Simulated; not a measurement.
# Charge states of Ca_Ga in GaP

Ca on a Ga site (Ca_Ga) in GaP (F4̄3m), in a supercell of 54 atoms. The total energies were computed with r²SCAN. Formation energies are given with chemical potentials of the pure elements. For Ga that is the Ga-rich limit. Other conditions shift all charge states alike, by an amount that depends on the compounds of Ca too. The solid line is the lowest formation energy, dotted lines continue each charge state, and the slope is the charge.

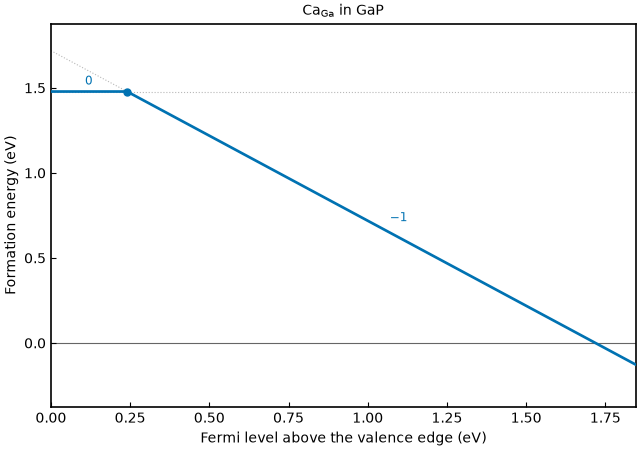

From the valence edge to the conduction edge the lowest charge state goes 0 → −1. The transition level is ε(0/−1) = 0.24 eV, counted from the valence edge. The formation energy is negative above about 1.7 eV; the crystal would take up the defect until the Fermi level leaves that range.

```
charge state  formation energy at the valence edge (eV)  at the conduction edge (eV)
           0                                       1.48                         1.48
          −1                                       1.72                        −0.13
```

Charge states from +1 to −1 were run. In charge state +1 carriers would sit in a band of the host, so it is left out. The corrections for finite cell size reach 0.10 eV. The gap is 1.85 eV in r²SCAN, as a rule still less than the measured one. The chemical potential of Ca is that of the pure element; where a compound with the host's elements holds it more firmly, the true limit is lower, which raises all these energies alike and leaves the levels alone.

Wall times in the study that this comes from, which may hold more runs than are used here, all on 4 threads of Arm Neoverse V1, shared host:

| run | level | formula | atoms | charge | k-mesh | cutoff | runs | wall time |
| --- | --- | --- | --- | --- | --- | --- | --- | --- |
| relaxation of atoms | r2SCAN | CaGa26P27 | 54 | -1 | 2×2×2 | 500 eV | 1 | 8.2 min |
| relaxation of atoms | r2SCAN, spin-polarised | CaGa26P27 | 54 | 0 | 2×2×2 | 500 eV | 1 | 53 min |
| relaxation of atoms | r2SCAN | CaGa26P27 | 54 | +1 | 2×2×2 | 500 eV | 1 | 21 min |
| relaxation of atoms | r2SCAN, spin-polarised | CaGa26P27 | 54 | +1 | 2×2×2 | 500 eV | 1 | 25 min |
| relaxation of atoms | r2SCAN | GaP | 2 | 0 | 6×6×6 | 500 eV | 1 | 2.7 s |
| SCF, from a saved state | r2SCAN | CaGa26P27 | 54 | -1 | 2×2×2 | 500 eV | 1 | 1.9 min |
| SCF, from a saved state | r2SCAN, spin-polarised | CaGa26P27 | 54 | 0 | 2×2×2 | 500 eV | 3 | 8.5 to 44 min each |
| SCF and fields at the nuclei, from a saved state | r2SCAN, spin-polarised | CaGa26P27 | 54 | 0 | 2×2×2 | 500 eV | 1 | 3.8 min |
| SCF, from a saved state | r2SCAN | CaGa26P27 | 54 | +1 | 2×2×2 | 500 eV | 1 | 1.9 min |
| SCF and fields at the nuclei, from a saved state | r2SCAN, spin-polarised | CaGa26P27 | 54 | +1 | 2×2×2 | 500 eV | 1 | 4.3 min |
| SCF and bands | r2SCAN | GaP | 2 | 0 | 6×6×6 | 500 eV | 1 | 4.1 s |
| place-levels (post-processing) | r2SCAN | CaGa26P27 | 54 | 0 | – | – | 1 | 0.48 s |

Each time is that of one step. Some steps read the files of earlier runs, which need not all be listed here.
